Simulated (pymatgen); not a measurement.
# LaCoO₃ with part of its La replaced by Pr

LaCoO₃, triclinic, space group P1̄ (No. 2), a = 5.441 Å, b = 5.468 Å, c = 5.475 Å, α = 61.1°, β = 61.1° and γ = 61.2° (computed by DFT). Kinematic patterns for neutrons of 2.0775 Å, with 50 % of the La atoms replaced at random by Pr. Each pattern is scaled to its strongest line.

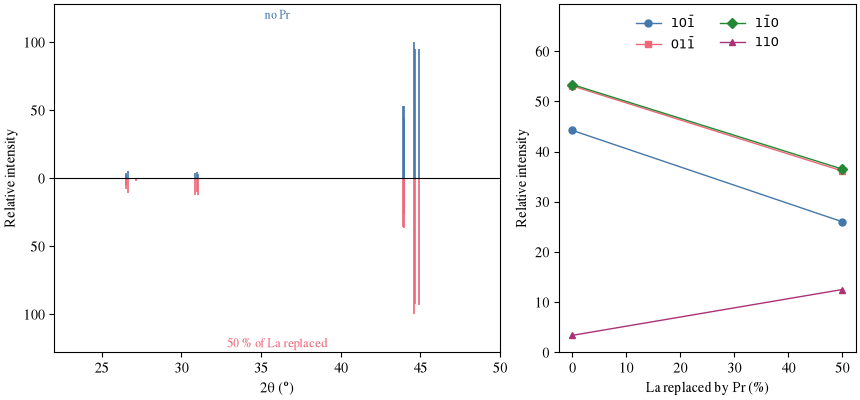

(101̄) at 43.98° changes most, from 44 % of the strongest line to 26 %. The cell was kept fixed, so the lines stay where they are; in a real solid solution the lattice constants would change too and shift them. The structure is taken as given: this run doesn't tell whether it is the form that the compound takes at room conditions.

Measured cost of the runs behind these results (pymatgen, neutron powder pattern, LaCoO3): 2 runs, 1.4 to 1.5 s each, on 1 thread of Intel Xeon 6975P-C (Granite Rapids), shared host.
